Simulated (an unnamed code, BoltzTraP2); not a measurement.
## Carriers in CsO

Wanted: the gap, valleys, effective masses and constant-relaxation-time transport of CsO.

Method: DFT LDA, scalar-relativistic, plane waves, PAW, in the unnamed code.

### Step 1. The structure

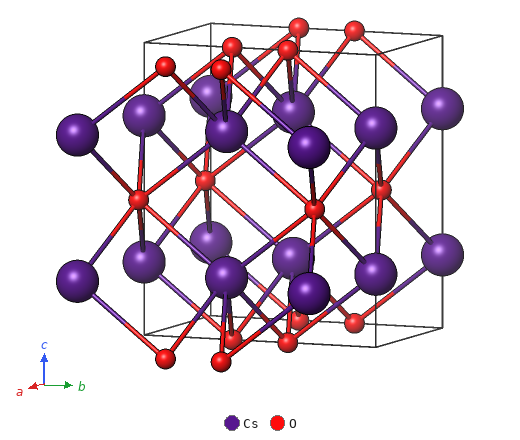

The starting structure, seen slightly off an axis (caesium purple, oxygen red). 2×1×1 cells are drawn. This picture shows the conventional cell, with its axes. Some periodic images of atoms are drawn too.

### Step 2. A first look on a coarse mesh

A coarse mesh with broad smearing shows cheaply whether there is a gap and how far the cell is from rest. The later settings follow from it.

Contents of input.yaml:

```yaml
crystal:
  lattice:
    - [-2.161, 3.215, 3.7585]
    - [2.161, -3.215, 3.7585]
    - [2.161, 3.215, -3.7585]
  atoms:
    - { symbol: Cs, position: [0.75, 0.75, 0.0] }
    - { symbol: Cs, position: [0.25, 0.25, 0.0] }
    - { symbol: O, position: [0.62, 0.0, 0.62] }
    - { symbol: O, position: [0.38, 0.0, 0.38] }
kpoints:
  mp_grid: { grid: [6, 6, 6] }
hamiltonian:
  xc: lda
scf:
  occupations: { method: gaussian, width: 0.05 }
output:
  forces: true
  stress: true
  eigenvalues: true
```

On the command line:

```console
> dft run input.yaml --threads 2 --pin off --max-ram 5120MiB --backend cpu --events-out ev --progress --plain --runs-dir out
```

Numbers of over 12 decimals in the logs are rounded to 6 here.

The program printed:

```text
Engine: dft, x86_64-unknown-linux-gnu
Pseudopotentials: kind: paw
Pseudopotential: Cs, paw, valence charge 9, recommended cutoff 420 eV (normal), Cs.paw
Pseudopotential: O, paw, valence charge 6, recommended cutoff 420 eV (normal), O.paw
Functional definition: SPW92
  exchange = slater_x
  correlation = pw_c
Crystal: 4 atoms, lattice volume = 104.450 Å³
Basis set: ecut = 420 eV, 2017 PW (Γ)
Bands: 19, of which v1, the nominal top of the filled ones, is band 15 counted from 1 (14 counted from 0)
Symmetry: 8 space group operations
Space group: Immm (ITA 71), of the structure as read, at distance tolerance 4.7e-5 Å
k-points: 46 of 216
Non-local potential: Cs, projectors of the file, l = 0: 3, l = 1: 2, l = 2: 2, l = 3: 2
Non-local potential: O, projectors of the file, l = 0: 2, l = 1: 2, l = 2: 1
PAW form: soft (Blöchl's): semilocal exchange-correlation on the pseudo side does not see the compensation charge
PAW frozen core: Cs, regenerated for the run's functional, and the local potential with it (the file was generated under x = pbe(κ = 0.804, μ = 0.219515), c = pbe(β = 0.066725))
PAW frozen core: O, regenerated for the run's functional, and the local potential with it (the file was generated under x = pbe(κ = 0.804, μ = 0.219515), c = pbe(β = 0.066725))
PAW one-centre angular grid: Cs, 194 points (default); XC on 64 Gauss nodes
PAW one-centre angular grid: O, 110 points (default); XC on 64 Gauss nodes
Initial density: superposition of atomic densities (neutral atoms: chi_scale 0, normalization atom), corrected by the library's trained network
Initial wavefunctions: pseudopotential atomic-orbital guess
Functional: x = slater, c = lda
SCF iter   1: F=—  HF=-12119.669539 eV  |F-HF|=—  |Δ(HF+E_count)|=         —  Δρ=1.38e-2  dr2=2.18e-1  ethr=1.77e-3  ⟨swp⟩=6.3  Hψ=4994  notcnv=0
preconditioner: auto → none  [insulator: Δε(μ)=1.353 eV  Ē_g=9.926 eV  σ=0.050 eV  W_gap=1.00  n_scr=16 (ndim 8)  ℏωp=17.8 eV  f_vac=0.085  D(μ)=0.00/eV (n_scr^D=0)  ε∞_Penn≈4.2]
SCF iter   2: F=—  HF=-12119.663341 eV  |F-HF|=—  |Δ(HF+E_count)|=   6.20e-3  Δρ=1.32e-2  dr2=1.75e-1  ethr=7.26e-4  ⟨swp⟩=3.0  Hψ=2117  notcnv=0
SCF iter   3: F=—  HF=-12119.619861 eV  |F-HF|=—  |Δ(HF+E_count)|=   4.35e-2  Δρ=1.72e-3  dr2=1.58e-3  ethr=5.83e-4  ⟨swp⟩=2.3  Hψ=1494  notcnv=0
SCF iter   4: F=—  HF=-12119.619549 eV  |F-HF|=—  |Δ(HF+E_count)|=   3.12e-4  Δρ=3.30e-4  dr2=1.13e-4  ethr=5.27e-6  ⟨swp⟩=2.9  Hψ=1685  notcnv=0
SCF iter   5: F=—  HF=-12119.619525 eV  |F-HF|=—  |Δ(HF+E_count)|=   2.35e-5  Δρ=6.52e-5  dr2=2.91e-6  ethr=3.76e-7  ⟨swp⟩=3.0  Hψ=1470  notcnv=0
SCF iter   6: F=—  HF=-12119.619525 eV  |F-HF|=—  |Δ(HF+E_count)|=   7.31e-7  Δρ=1.41e-5  dr2=2.82e-7  ethr=9.70e-9  ⟨swp⟩=2.2  Hψ=1362  notcnv=0
SCF iter   7: F=-12119.619525 eV  HF=-12119.619525 eV  |F-HF|=2.07e-10  |Δ(HF+E_count)|=   7.45e-8  Δρ=3.43e-6  dr2=4.40e-9  ethr=3.33e-10  ⟨swp⟩=4.8  Hψ=3748  notcnv=0
SCF 1 converged in 7 iterations: F = -12119.619525 eV  dr2 = 4.40e-9
  greatest PAW one-centre occupation: 0.928 electrons in one spin orbital (limit 2), on the Cs atom at site 1 (counted from 0), in its partial waves of l = 0
SCF converged after 7 iterations
Free energy (F): -12119.619525 eV
Harris-Foulkes:  -12119.619525 eV  (|F-HF|=2.07e-10)
Internal energy: -12119.619525 eV  (E = F + TS)
E sigma→0 (E₀):  -12119.619525 eV
Fermi energy:    7.136443 eV
--- Per-component energies (eV) ---
  E_band       = -93.120508
  E_kinetic    = 629.958268
  E_local      = -1397.109597  (includes V_loc(G=0)·N_el)
  E_nonlocal   = 165.098087
  E_hartree    = 533.512947
  E_xc         = -491.499588
  E_vxc        = -440.858740  (∫ρ·V_xc dr)
  E_paw        = -10097.805274  (= ΣΔE_a)
  E_vpaw       = -117.237830  (= ΣTr[D̂ρ^β])
  E_aug_tail   = 0.004737  (compensation charges beyond the density's cutoff)
  E_ewald      = -1462.514061
  E_core_change = 0.734955  (= ΣΔE_core)
  E_smearing   = -0.000000  (= −TS)
  E_closure    = -0.000000  (closes the sum)
  Σ components = -12119.619525   (vs F -12119.619525, Δ=0.00e0)
--- Forces (eV/Å), atoms counted from 1 ---
  atom   1  Cs     0.00000000     0.00000000    -0.26324777
  atom   2  Cs     0.00000000     0.00000000     0.26324777
  atom   3  O      0.00000000    -1.31894531     0.00000000
  atom   4  O      0.00000000     1.31894531     0.00000000
  max |Σ_I F_I| component: 2.22e-16 eV/Å
--- Stress (GPa, compression-positive) ---
       -2.816569       0.000000       0.000000
        0.000000      -5.391045       0.000000
        0.000000       0.000000      -3.150604
  P = ⅓ Tr σ = -3.7861 GPa (-37.861 kbar)
--- Band table (eV; the first three rows and the last of 46) ---
  k-point 0: bands = [... 11 lower, 2.6497, 2.7260, 5.5870, 6.3025, 8.0505, 8.2747, 9.2572, 10.5012]
  k-point 1: bands = [... 11 lower, 2.6926, 2.8877, 5.5854, 6.1534, 8.2350, 9.0924, 9.6234, 10.8675]
  k-point 2: bands = [... 11 lower, 2.8501, 3.0871, 5.5902, 5.7589, 8.7222, 9.5560, 9.8486, 10.6505]
  k-point 45: bands = [... 11 lower, 2.5191, 3.0156, 5.6618, 5.8560, 8.3107, 9.4530, 10.0212, 10.2860]
```

It took 1.9 s on 2 threads of Intel Xeon Platinum 8488C (Sapphire Rapids), shared host; peak memory 0.45 GiB.

In the SCF lines HF is the Harris–Foulkes energy and dr2 the Hartree energy of the density residual, in eV; the loop may stop once dr2 is under the threshold and the program's other checks hold. Hψ counts applications of the Hamiltonian.

This step gave:

| Property | Result |
| --- | --- |
| free energy | -12119.6195 eV |
| pressure | -3.786 GPa |
| energy per atom | -3029.9049 eV |
| volume per atom | 26.11 Å³ |
| VBM k | 0, 0, 0 |
| CBM k | 0.1667, -0.1667, 0.1667 |
| gap on the ground-state mesh | 1.669 eV |
| direct gap on the ground-state mesh | 1.748 eV |

Force by atom:

| atom | x (eV/Å) | y (eV/Å) | z (eV/Å) | size |
| --- | --- | --- | --- | --- |
| Cs1 | 0.00 | 0.00 | -0.26 | 0.26 |
| Cs2 | 0.00 | 0.00 | 0.26 | 0.26 |
| O3 | 0.00 | -1.32 | 0.00 | 1.32 |
| O4 | 0.00 | 1.32 | 0.00 | 1.32 |

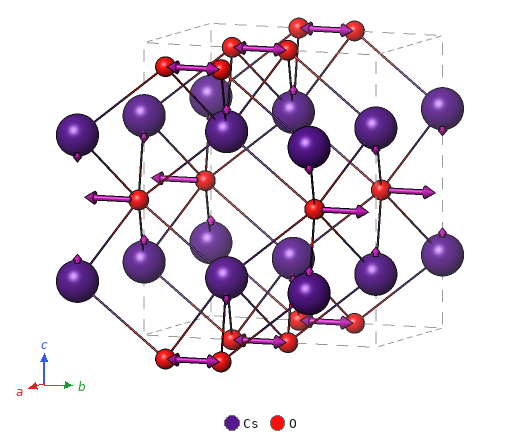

Force as arrows, the longest 1.32 eV/Å. 2×1×1 conventional cells are drawn. Some periodic images of atoms are drawn too.

The cell starts stretched (-3.8 GPa), and the mesh shows a gap of 1.67 eV.

### Step 3. The cell as tabulated

The cell keeps its given size, so that the results do not carry the functional's error in volume. The ions relax in it.

input.yaml, the sections that differ from step 2:

```yaml
kpoints:
  mp_grid: { grid: [8, 8, 8] }
scf:
  occupations: { method: gaussian, width: 0.02 }
output:
  forces: true
  stress: true
  eigenvalues: true
  populations: true
relax:
  adjacent_minimum: "off"
  f_tol: 0.001
  max_steps: 60
# crystal, hamiltonian: as in step 2
```

The program printed:

```text
Warning: output.stress: scf.convergence.dr2_threshold = 1e-9 eV (the default of a walk held to its f_tol) is looser than the 4e-10 eV advised for a printed stress (1e-10 eV for each atom of the cell: 4). What an SCF threshold leaves in a stress goes as its square root, and in the free energy as the threshold itself, and one threshold admits the most on a small cell: [figures from the program's tests cut] Every solve  [...]
[...]
Crystal: 4 atoms, lattice volume = 104.450 Å³
Basis set: ecut = 420 eV, 2017 PW (Γ)
Bands: 19, of which v1, the nominal top of the filled ones, is band 15 counted from 1 (14 counted from 0)
Symmetry: 8 space group operations
[...]
k-points: 95 of 512
[...]
SCF iter   1: F=—  HF=-12119.669540 eV  |F-HF|=—  |Δ(HF+E_count)|=         —  Δρ=1.38e-2  dr2=2.18e-1  ethr=1.77e-3  ⟨swp⟩=6.6  Hψ=10568  notcnv=0
[...]
SCF iter   7: F=-12119.619530 eV  HF=-12119.619530 eV  |F-HF|=9.09e-12  |Δ(HF+E_count)|=   6.73e-8  Δρ=3.36e-6  dr2=4.10e-9  ethr=3.33e-10  ⟨swp⟩=4.6  Hψ=7230  notcnv=0
SCF 1 converged in 7 iterations: F = -12119.619530 eV  dr2 = 4.10e-9
[...]
relax step   1: F+E_penalty+E_count = -12119.61952989 eV  Δ(F+E_penalty+E_count) = +0.000e0 eV  max|allowed force component| = 1.319e0 eV/Å  Δτ_max = 0.0000 Å  (7 SCF iters, dr2 threshold 1.00e-7 eV, accepted)
[...]
iter 1 solved again at ethr=5.37e-4 eV; its pass at ethr=3.10e-3 eV (dr2=1.61e-1 eV) is discarded
[...]
SCF iter   6: F=-12119.635064 eV  HF=-12119.635064 eV  |F-HF|=9.14e-8  |Δ(HF+E_count)|=   3.78e-7  Δρ=3.05e-5  dr2=1.94e-7  ethr=3.27e-8  ⟨swp⟩=4.0  Hψ=6675  notcnv=0
SCF 2 converged in 6 iterations: F = -12119.635064 eV  dr2 = 1.94e-7
relax step   2: F+E_penalty+E_count = -12119.63506446 eV  Δ(F+E_penalty+E_count) = -1.553e-2 eV  max|allowed force component| = 8.503e-1 eV/Å  Δτ_max = 0.1608 Å  (6 SCF iters, dr2 threshold 1.00e-4 eV, accepted)
SCF iter   1: F=—  HF=-12119.725928 eV  |F-HF|=—  |Δ(HF+E_count)|=         —  Δρ=1.08e-2  dr2=1.15e-1  ethr=2.32e-3  ⟨swp⟩=4.2  Hψ=6452  notcnv=0
[...]
SCF iter   6: F=-12119.684989 eV  HF=-12119.684989 eV  |F-HF|=1.33e-7  |Δ(HF+E_count)|=   6.13e-7  Δρ=7.14e-5  dr2=7.33e-7  ethr=1.51e-7  ⟨swp⟩=6.1  Hψ=8696  notcnv=0
SCF 3 converged in 6 iterations: F = -12119.684989 eV  dr2 = 7.33e-7
[...]
relax step   3: F+E_penalty+E_count = -12119.68498889 eV  Δ(F+E_penalty+E_count) = -4.992e-2 eV  max|allowed force component| = 5.323e-1 eV/Å  Δτ_max = 0.1041 Å  (6 SCF iters, dr2 threshold 4.52e-5 eV, accepted)
[...]
relax step   4: F+E_penalty+E_count = -12119.69162830 eV  Δ(F+E_penalty+E_count) = -6.639e-3 eV  max|allowed force component| = 2.632e-2 eV/Å  Δτ_max = 0.0124 Å  (5 SCF iters, dr2 threshold 1.00e-4 eV, accepted)
[...]
relax step   5: F+E_penalty+E_count = -12119.69162842 eV  Δ(F+E_penalty+E_count) = -1.207e-7 eV  max|allowed force component| = 2.507e-2 eV/Å  Δτ_max = 0.0000 Å  (5 SCF iters, accepted)
[...]
relax step   6: F+E_penalty+E_count = -12119.69164201 eV  Δ(F+E_penalty+E_count) = -1.359e-5 eV  max|allowed force component| = 1.695e-2 eV/Å  Δτ_max = 0.0041 Å  (5 SCF iters, dr2 threshold 3.93e-8 eV, accepted)
[...]
relax step   7: F+E_penalty+E_count = -12119.69166258 eV  Δ(F+E_penalty+E_count) = -2.057e-5 eV  max|allowed force component| = 7.789e-4 eV/Å  Δτ_max = 0.0019 Å  (4 SCF iters, dr2 threshold 1.31e-7 eV, accepted)
[...]
SCF iter   4: F=-12119.691663 eV  HF=-12119.691663 eV  |F-HF|=5.46e-12  |Δ(HF+E_count)|=   3.28e-9  Δρ=6.26e-7  dr2=8.36e-11  ethr=3.33e-12  ⟨swp⟩=3.0  Hψ=7274  notcnv=0
SCF 8 converged in 4 iterations: F = -12119.691663 eV  dr2 = 8.36e-11
relax step   8: F+E_penalty+E_count = -12119.69166259 eV  Δ(F+E_penalty+E_count) = -1.032e-8 eV  max|allowed force component| = 7.085e-4 eV/Å  Δτ_max = 0.0000 Å  (4 SCF iters, accepted)
SCF converged after 4 iterations
Free energy (F): -12119.691663 eV
[...]
Internal energy: -12119.691663 eV  (E = F + TS)
E sigma→0 (E₀):  -12119.691663 eV
Fermi energy:    7.291732 eV
[...]
--- Forces (eV/Å), atoms counted from 1 ---
  atom   1  Cs     0.00000000     0.00000000     0.00005294
  atom   2  Cs     0.00000000     0.00000000    -0.00005294
  atom   3  O      0.00000000     0.00070853     0.00000000
  atom   4  O      0.00000000    -0.00070853     0.00000000
  max |Σ_I F_I| component: 1.08e-19 eV/Å
--- Stress (GPa, compression-positive) ---
       -2.338663       0.000000       0.000000
        0.000000      -2.327030       0.000000
        0.000000       0.000000      -2.454792
  P = ⅓ Tr σ = -2.3735 GPa (-23.735 kbar)
--- Band table (eV; the first three rows and the last of 95) ---
  k-point 0: bands = [... 11 lower, 2.4075, 2.4082, 5.7748, 6.5382, 8.0946, 8.6428, 9.2361, 10.5599]
  k-point 1: bands = [... 11 lower, 2.4241, 2.5219, 5.7841, 6.4516, 8.2717, 9.0305, 9.4850, 10.7691]
  k-point 2: bands = [... 11 lower, 2.5124, 2.7310, 5.8006, 6.2045, 8.6386, 9.5940, 10.1682, 10.6879]
  k-point 94: bands = [... 11 lower, 2.2099, 2.7134, 5.9093, 6.0537, 8.3552, 9.9795, 10.1911, 10.4080]
--- Relaxed structure (8 steps of the walk, 8 accepted, 0 SCFs on fresh bases) ---
  F+E_penalty+E_count = -12119.69166259 eV   max|allowed force component| = 7.085e-4 eV/Å
  atoms:
    - { symbol: Cs, position: [0.740862, 0.740862, 0.0] }
    - { symbol: Cs, position: [0.259138, 0.259138, 0.0] }
    - { symbol: O, position: [0.614075, 0, 0.614075] }
    - { symbol: O, position: [0.385925, 0, 0.385925] }
--- Löwdin populations: 4 sites ---
  site symbol       q [e]
     0     Cs      8.1071
     1     Cs      8.1071
     2      O      6.6913
     3      O      6.6913
  spilling = 0.013442 (of n_electrons = 30.000000)
```

Elapsed: 25 s, on 2 threads; peak memory 0.54 GiB; 50 s of CPU time.

The steps of the relaxation:

| step | energy less that of the first step (eV) | largest force component (eV/Å) |
| --- | --- | --- |
| 1 | 0.0000 | 1.3189 |
| 2 | -0.0155 | 0.8503 |
| 3 | -0.0655 | 0.5323 |
| 4 | -0.0721 | 0.0263 |
| 5 | -0.0721 | 0.0251 |
| 6 | -0.0721 | 0.0170 |
| 7 | -0.0721 | 0.0008 |
| 8 | -0.0721 | 0.0007 |

The run keeps the 8 symmetry operations that it works with, so distortions that break them were not tested.

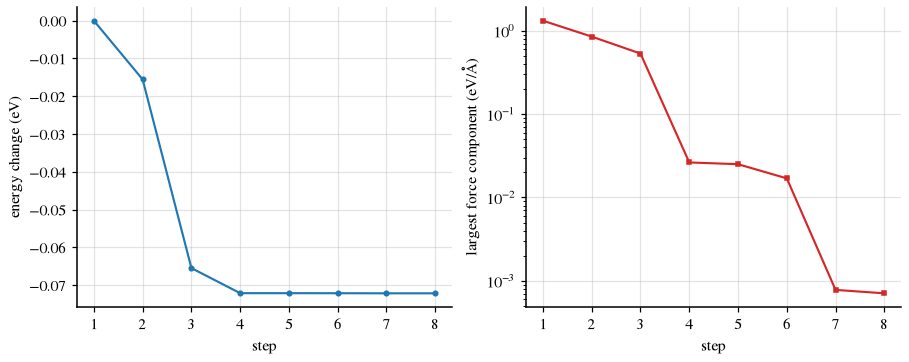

Energy and largest force along the relaxation.

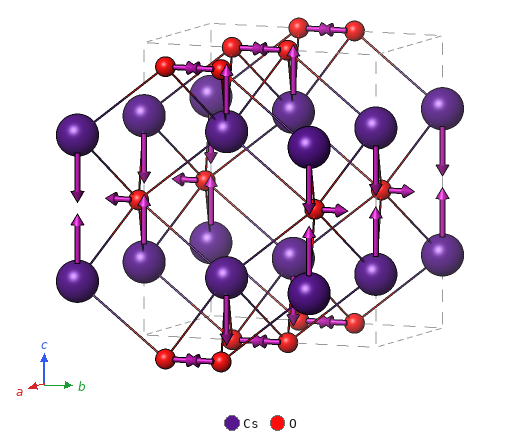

Displacements in the relaxation, exaggerated; the longest in the cell stands for 0.07 Å. 2×1×1 conventional cells are drawn. Some periodic images of atoms are drawn too.

The atoms that moved most (Å):

| atom | dx | dy | dz | length |
| --- | --- | --- | --- | --- |
| Cs1 | 0.000 | 0.000 | -0.069 | 0.069 |
| Cs2 | 0.000 | 0.000 | 0.069 | 0.069 |
| O3 | 0.000 | -0.038 | 0.000 | 0.038 |
| O4 | 0.000 | 0.038 | 0.000 | 0.038 |

Final coordinates:

```xyz
4
Lattice="-2.1610 3.2150 3.7585 2.1610 -3.2150 3.7585 2.1610 3.2150 -3.7585" Properties=species:S:1:pos:R:3 pbc="T T T"
Cs    0.0000    0.0000    5.5691
Cs    0.0000    0.0000    1.9479
O     0.0000    3.9485    0.0000
O     0.0000    2.4815    0.0000
```

Numbers from this step:

| Quantity | Value |
| --- | --- |
| free energy | -12119.6917 eV |
| pressure | -2.373 GPa |
| energy per atom | -3029.9229 eV |
| CBM k | 0.125, -0.125, 0.125 |
| gap on the ground-state mesh | 1.507 eV |
| direct gap on the ground-state mesh | 1.556 eV |

The relaxation ends 18 meV an atom lower, with a largest force component of 7.1e-4 eV/Å.

(Part 1 of 4 ends here.)

[Launcher and loader lines and one remark on files are left out of these logs.]

[Logs are printed without paths, hosts, clocks, repeated set-up lines and the standing remarks that a program may print on its own settings, such as how far it seeks lower states.]

[Hosts, paths, dates, database ids (printed as entryN), source tags and the programs' standing remarks are cut or masked in the printed files.]
